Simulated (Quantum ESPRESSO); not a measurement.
Run report: CaO, band-structure run (part 1 of 2)

CaO (Fm-3m, 2 atoms in the cell), computed with Kohn-Sham DFT of a periodic cell, PBE, PseudoDojo 0.4 SR PBE stringent (Quantum ESPRESSO 7.5).

The structure derives from a Materials Project entry.

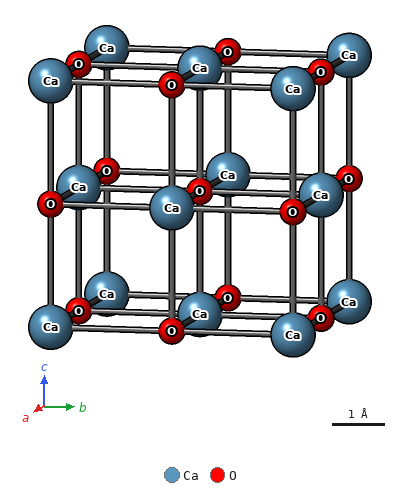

**Figure 1.** The input geometry (ball-and-stick view of the cell 4 times as large as that of the calculation, set on its symmetry axes, seen slightly off an axis). An atom can appear more than once, as a periodic image. Near neighbours in the periodic cell (some may lie outside the picture): Ca has 6 O at 2.40 Å; O has 6 Ca at 2.40 Å.

### The input
```
&CONTROL
  calculation = 'scf'
  prefix = 'pwscf'
  outdir = './tmp'
  pseudo_dir = './pseudo'
  tprnfor = .true.
  tstress = .true.
  disk_io = 'low'
/
&SYSTEM
  ibrav = 0
  nat = 2
  ntyp = 2
  ecutwfc = 92
  nbnd = 34
  occupations = 'smearing'
  smearing = 'mv'
  degauss = 0.00734986
  noncolin = .true.
  starting_magnetization(1) = 0.041
  angle1(1) = 24.59
  angle2(1) = 138.09
  starting_magnetization(2) = 0
/
&ELECTRONS
  conv_thr = 0.0001
  electron_maxstep = 120
  mixing_beta = 0.3
/
ATOMIC_SPECIES
Ca    40.0780 Ca.upf
O     15.9990 O.upf
CELL_PARAMETERS angstrom
   0.0000000000    2.4035556960    2.4035556960
   2.4035556960    0.0000000000    2.4035556960
   2.4035556960    2.4035556960    0.0000000000
ATOMIC_POSITIONS crystal
Ca     0.0000000000    0.0000000000    0.0000000000
O      0.5000000000    0.5000000000    0.5000000000
K_POINTS automatic
4 4 4 0 0 0
```

### File bands.in
```
&CONTROL
  calculation = 'bands'
  prefix = 'pwscf'
  outdir = './tmp'
  pseudo_dir = './pseudo'
  disk_io = 'low'
  verbosity = 'high'
/
&SYSTEM
  ibrav = 0
  nat = 2
  ntyp = 2
  ecutwfc = 92
  nbnd = 34
  occupations = 'smearing'
  smearing = 'mv'
  degauss = 0.00734986
  noncolin = .true.
  starting_magnetization(1) = 0.041
  angle1(1) = 24.59
  angle2(1) = 138.09
  starting_magnetization(2) = 0
/
&ELECTRONS
  conv_thr = 1d-08
  electron_maxstep = 120
  mixing_beta = 0.3
  diago_full_acc = .true.
/
ATOMIC_SPECIES
Ca    40.0780 Ca.upf
O     15.9990 O.upf
CELL_PARAMETERS angstrom
   0.0000000000    2.4035556960    2.4035556960
   2.4035556960    0.0000000000    2.4035556960
   2.4035556960    2.4035556960    0.0000000000
ATOMIC_POSITIONS crystal
Ca     0.0000000000    0.0000000000    0.0000000000
O      0.5000000000    0.5000000000    0.5000000000
K_POINTS crystal
60
 0.0000000000  0.0000000000  0.0000000000 1
 0.0625000000  0.0000000000  0.0625000000 1
 0.1250000000  0.0000000000  0.1250000000 1
 0.1875000000  0.0000000000  0.1875000000 1
 0.2500000000  0.0000000000  0.2500000000 1
 0.3125000000  0.0000000000  0.3125000000 1
 0.3750000000  0.0000000000  0.3750000000 1
 0.4375000000  0.0000000000  0.4375000000 1
 0.5000000000  0.0000000000  0.5000000000 1
 0.5000000000  0.0625000000  0.5625000000 1
 0.5000000000  0.1250000000  0.6250000000 1
 0.5000000000  0.1875000000  0.6875000000 1
 0.5000000000  0.2500000000  0.7500000000 1
 0.4375000000  0.3125000000  0.7500000000 1
 0.3750000000  0.3750000000  0.7500000000 1
 0.3375000000  0.3375000000  0.6750000000 1
 0.3000000000  0.3000000000  0.6000000000 1
 0.2625000000  0.2625000000  0.5250000000 1
 0.2250000000  0.2250000000  0.4500000000 1
 0.1875000000  0.1875000000  0.3750000000 1
 0.1500000000  0.1500000000  0.3000000000 1
 0.1125000000  0.1125000000  0.2250000000 1
 0.0750000000  0.0750000000  0.1500000000 1
 0.0375000000  0.0375000000  0.0750000000 1
 0.0000000000  0.0000000000  0.0000000000 1
 0.0625000000  0.0625000000  0.0625000000 1
 0.1250000000  0.1250000000  0.1250000000 1
 0.1875000000  0.1875000000  0.1875000000 1
 0.2500000000  0.2500000000  0.2500000000 1
 0.3125000000  0.3125000000  0.3125000000 1
 0.3750000000  0.3750000000  0.3750000000 1
 0.4375000000  0.4375000000  0.4375000000 1
 0.5000000000  0.5000000000  0.5000000000 1
 0.5250000000  0.4500000000  0.5250000000 1
 0.5500000000  0.4000000000  0.5500000000 1
 0.5750000000  0.3500000000  0.5750000000 1
 0.6000000000  0.3000000000  0.6000000000 1
 0.6250000000  0.2500000000  0.6250000000 1
 0.5833333333  0.2500000000  0.6666666667 1
 0.5416666667  0.2500000000  0.7083333333 1
 0.5000000000  0.2500000000  0.7500000000 1
 0.5000000000  0.2857142857  0.7142857143 1
 0.5000000000  0.3214285714  0.6785714286 1
 0.5000000000  0.3571428571  0.6428571429 1
 0.5000000000  0.3928571429  0.6071428571 1
 0.5000000000  0.4285714286  0.5714285714 1
 0.5000000000  0.4642857143  0.5357142857 1
 0.5000000000  0.5000000000  0.5000000000 1
 0.4821428571  0.4821428571  0.5357142857 1
 0.4642857143  0.4642857143  0.5714285714 1
 0.4464285714  0.4464285714  0.6071428571 1
 0.4285714286  0.4285714286  0.6428571429 1
 0.4107142857  0.4107142857  0.6785714286 1
 0.3928571429  0.3928571429  0.7142857143 1
 0.3750000000  0.3750000000  0.7500000000 1
 0.6250000000  0.2500000000  0.6250000000 1
 0.5937500000  0.1875000000  0.5937500000 1
 0.5625000000  0.1250000000  0.5625000000 1
 0.5312500000  0.0625000000  0.5312500000 1
 0.5000000000  0.0000000000  0.5000000000 1
```

Launched with:
```bash
OMP_NUM_THREADS=1 pw.x -in pw.in > pw.out
OMP_NUM_THREADS=1 pw.x -in bands.in > bands.out
```

### What the program printed
```
This program is part of the open-source Quantum ESPRESSO suite
     for quantum simulation of materials; please cite
         "P. Giannozzi et al., J. Phys.:Condens. Matter 21 395502 (2009);
         "P. Giannozzi et al., J. Phys.:Condens. Matter 29 465901 (2017);
         "P. Giannozzi et al., J. Chem. Phys. 152 154105 (2020);
          URL
     in publications or presentations arising from this work. More details at

     Fixed quantization axis for GGA:    -0.309676    0.277954    0.909309
     Message from routine setup:
     using ibrav=0 with symmetry is DISCOURAGED, use correct ibrav instead

     G-vector sticks info
     --------------------
     sticks:   dense  smooth     PW     G-vecs:    dense   smooth      PW
     Sum        1039    1039    313                22227    22227    3527

     Using Slab Decomposition

     bravais-lattice index     =            0
     lattice parameter (alat)  =       6.4234  a.u.
     unit-cell volume          =     187.4084 (a.u.)^3
     number of atoms/cell      =            2
     number of atomic types    =            2
     number of electrons       =        16.00
     number of Kohn-Sham states=           34
     kinetic-energy cutoff     =      92.0000  Ry
     charge density cutoff     =     368.0000  Ry
     scf convergence threshold =      1.0E-04
     mixing beta               =       0.3000
     number of iterations used =            8  plain     mixing
     Exchange-correlation= PBE
                           (   1   4   3   4   0   0   0)
     Noncollinear calculation without spin-orbit

     celldm(1)=   6.423446  celldm(2)=   0.000000  celldm(3)=   0.000000
     celldm(4)=   0.000000  celldm(5)=   0.000000  celldm(6)=   0.000000

     crystal axes: (cart. coord. in units of alat)
               a(1) = (   0.000000   0.707107   0.707107 )
               a(2) = (   0.707107   0.000000   0.707107 )
               a(3) = (   0.707107   0.707107   0.000000 )

     reciprocal axes: (cart. coord. in units 2 pi/alat)
               b(1) = ( -0.707107  0.707107  0.707107 )
               b(2) = (  0.707107 -0.707107  0.707107 )
               b(3) = (  0.707107  0.707107 -0.707107 )

     PseudoPot. # 1 for Ca read from file:
     Ca.upf
     Pseudo is Norm-conserving + core correction, Zval = 10.0
     Generated using ONCVPSP code by D. R. Hamann
     Using radial grid of 1766 points,  6 beta functions with:
                l(1) =   0
                l(2) =   0
                l(3) =   1
                l(4) =   1
                l(5) =   2
                l(6) =   2

     PseudoPot. # 2 for O  read from file:
     O.upf
     Pseudo is Norm-conserving + core correction, Zval =  6.0
     Generated using ONCVPSP code by D. R. Hamann
     Using radial grid of  936 points,  5 beta functions with:
                l(1) =   0
                l(2) =   0
                l(3) =   1
                l(4) =   1
                l(5) =   2

     atomic species   valence    mass     pseudopotential
     Ca               10.00    40.07800     Ca( 1.00)
     O                 6.00    15.99900     O ( 1.00)

      2 Sym. Ops., with inversion, found

   Cartesian axes

     site n.     atom                  positions (alat units)
         1        Ca     tau(   1) = (   0.0000000   0.0000000   0.0000000  )
         2        O      tau(   2) = (   0.7071068   0.7071068   0.7071068  )

     number of k points=    36  Marzari-Vanderbilt smearing, width (Ry)=  0.0073
                       cart. coord. in units 2pi/alat
        k(    1) = (   0.0000000   0.0000000   0.0000000), wk =   0.0156250
        k(    2) = (   0.1767767   0.1767767  -0.1767767), wk =   0.0312500
        k(    3) = (  -0.3535534  -0.3535534   0.3535534), wk =   0.0156250
        k(    4) = (   0.3535534   0.0000000   0.0000000), wk =   0.0312500
        k(    5) = (  -0.1767767  -0.5303301   0.5303301), wk =   0.0312500
        k(    6) = (   0.0000000  -0.3535534   0.3535534), wk =   0.0312500
        k(    7) = (  -0.7071068   0.0000000   0.0000000), wk =   0.0156250
        k(    8) = (  -0.7071068   0.3535534   0.0000000), wk =   0.0312500
        k(    9) = (  -0.1767767   0.1767767   0.1767767), wk =   0.0312500
        k(   10) = (   0.1767767  -0.1767767   0.1767767), wk =   0.0312500
        k(   11) = (   0.1767767   0.1767767   0.1767767), wk =   0.0312500
        k(   12) = (   0.3535534  -0.3535534  -0.3535534), wk =   0.0156250
        k(   13) = (  -0.3535534   0.3535534  -0.3535534), wk =   0.0156250
        k(   14) = (  -0.3535534  -0.3535534  -0.3535534), wk =   0.0156250
        k(   15) = (   0.0000000   0.3535534  -0.0000000), wk =   0.0312500
        k(   16) = (  -0.0000000   0.0000000   0.3535534), wk =   0.0312500
        k(   17) = (   0.1767767  -0.5303301  -0.5303301), wk =   0.0312500
        k(   18) = (  -0.1767767   0.5303301  -0.5303301), wk =   0.0312500
        k(   19) = (  -0.5303301  -0.1767767  -0.5303301), wk =   0.0312500
        k(   20) = (   0.5303301   0.1767767  -0.5303301), wk =   0.0312500
        k(   21) = (  -0.5303301   0.1767767   0.5303301), wk =   0.0312500
        k(   22) = (   0.5303301  -0.1767767   0.5303301), wk =   0.0312500
        k(   23) = (   0.5303301   0.5303301  -0.1767767), wk =   0.0312500
        k(   24) = (  -0.5303301   0.5303301   0.1767767), wk =   0.0312500
        k(   25) = (   0.5303301  -0.5303301   0.1767767), wk =   0.0312500
        k(   26) = (  -0.5303301  -0.5303301  -0.1767767), wk =   0.0312500
        k(   27) = (  -0.1767767  -0.5303301  -0.5303301), wk =   0.0312500
        k(   28) = (   0.0000000  -0.3535534  -0.3535534), wk =   0.0312500
        k(   29) = (  -0.3535534  -0.0000000  -0.3535534), wk =   0.0312500
        k(   30) = (   0.3535534  -0.0000000  -0.3535534), wk =   0.0312500
        k(   31) = (   0.3535534   0.3535534  -0.0000000), wk =   0.0312500
        k(   32) = (  -0.3535534   0.3535534  -0.0000000), wk =   0.0312500
        k(   33) = (  -0.0000000  -0.7071068   0.0000000), wk =   0.0156250
        k(   34) = (   0.0000000  -0.0000000  -0.7071068), wk =   0.0156250
        k(   35) = (   0.3535534  -0.7071068   0.0000000), wk =   0.0312500
        k(   36) = (   0.7071068  -0.0000000   0.3535534), wk =   0.0312500

     Dense  grid:    22227 G-vectors     FFT dimensions: (  40,  40,  40)

     Generating pointlists ...
     new r_m :   0.2917 (alat units)  1.8736 (a.u.) for type    1
     new r_m :   0.2917 (alat units)  1.8736 (a.u.) for type    2

     Initial potential from superposition of free atoms

     starting charge      15.9951, renormalised to      16.0000

 ==============================================================================
     atom number    1 relative position :    0.0000   0.0000   0.0000
     charge :     7.758388  (integrated on a sphere of radius 0.292)
     magnetization :         -0.097784    0.087768    0.287127
     magnetization/charge:   -0.012604    0.011313    0.037009
     polar coord.: r, theta, phi [deg] :     0.315764   24.590000  138.090000

 ==============================================================================

 ==============================================================================
     atom number    2 relative position :    0.7071   0.7071   0.7071
     charge :     5.812232  (integrated on a sphere of radius 0.292)
     magnetization :         -0.005723    0.005136    0.016804
     magnetization/charge:   -0.000985    0.000884    0.002891
     polar coord.: r, theta, phi [deg] :     0.018480   24.590000  138.090000

 ==============================================================================
     Starting wfcs are   18 randomized atomic wfcs +   16 random wfcs

     Self-consistent Calculation

     iteration #  1     ecut=    92.00 Ry     beta= 0.30
     Davidson diagonalization with overlap
     ethr =  1.00E-02,  avg # of iterations =  7.9

     total energy              =    -110.77597575 Ry
     estimated scf accuracy    <       0.48490590 Ry

     total magnetization       =     0.00     0.00     0.00 Bohr mag/cell
     absolute magnetization    =     0.02 Bohr mag/cell

     iteration #  2     ecut=    92.00 Ry     beta= 0.30
     Davidson diagonalization with overlap
     ethr =  3.03E-03,  avg # of iterations =  1.6

     total energy              =    -110.85971196 Ry
     estimated scf accuracy    <       0.01708271 Ry

     total magnetization       =    -0.00     0.00    -0.00 Bohr mag/cell
     absolute magnetization    =     0.03 Bohr mag/cell

     iteration #  3     ecut=    92.00 Ry     beta= 0.30
     Davidson diagonalization with overlap
     ethr =  1.07E-04,  avg # of iterations =  2.8

     total energy              =    -110.86105141 Ry
     estimated scf accuracy    <       0.00837440 Ry

     total magnetization       =    -0.00     0.00    -0.00 Bohr mag/cell
     absolute magnetization    =     0.02 Bohr mag/cell

     iteration #  4     ecut=    92.00 Ry     beta= 0.30
     Davidson diagonalization with overlap
     ethr =  5.23E-05,  avg # of iterations =  1.3

 ==============================================================================
     atom number    1 relative position :    0.0000   0.0000   0.0000
     charge :     7.740995  (integrated on a sphere of radius 0.292)
     magnetization :         -0.000253    0.000230    0.000748
     magnetization/charge:   -0.000033    0.000030    0.000097
     polar coord.: r, theta, phi [deg] :     0.000822   24.549625  137.745765

 ==============================================================================

 ==============================================================================
     atom number    2 relative position :    0.7071   0.7071   0.7071
     charge :     6.273598  (integrated on a sphere of radius 0.292)
     magnetization :          0.000827   -0.000734   -0.002424
     magnetization/charge:    0.000132   -0.000117   -0.000386
     polar coord.: r, theta, phi [deg] :     0.002664  155.470449  -41.602739

 ==============================================================================

     End of self-consistent calculation

          k = 0.0000 0.0000 0.0000 (  2741 PWs)   bands (ev):

   -29.8522 -29.8434 -10.6126 -10.6126 -10.6126 -10.6051 -10.6051 -10.6050
    -7.7058  -7.6912   7.7752   7.7753   7.7753   7.7905   7.7905   7.7906
    12.5048  12.5138  14.0221  14.0222  14.0223  14.0283  14.0285  14.0287
    15.5249  15.5249  15.5317  15.5317  22.7557  22.7768  30.2028  30.2052
    30.2086  30.2134

          k = 0.1768 0.1768-0.1768 (  2794 PWs)   bands (ev):

   -29.8015 -29.7927 -11.2373 -11.2319 -10.6396 -10.6396 -10.6320 -10.6320
    -7.0442  -7.0310   6.2572   6.2657   7.1248   7.1248   7.1376   7.1377
    14.0420  14.0490  14.6396  14.6441  14.9736  14.9736  14.9789  14.9796
    16.7672  16.7672  16.7716  16.7718  23.6790  23.6943  27.6692  27.6701
    27.6775  28.6112

          k =-0.3536-0.3536 0.3536 (  2788 PWs)   bands (ev):
```

Run time: the PBE band structure behind this (2 atoms in its input) took 2.2 min (wall time) on one thread of Intel Xeon Platinum 8581C (Emerald Rapids). The host was shared, so the time is rough.
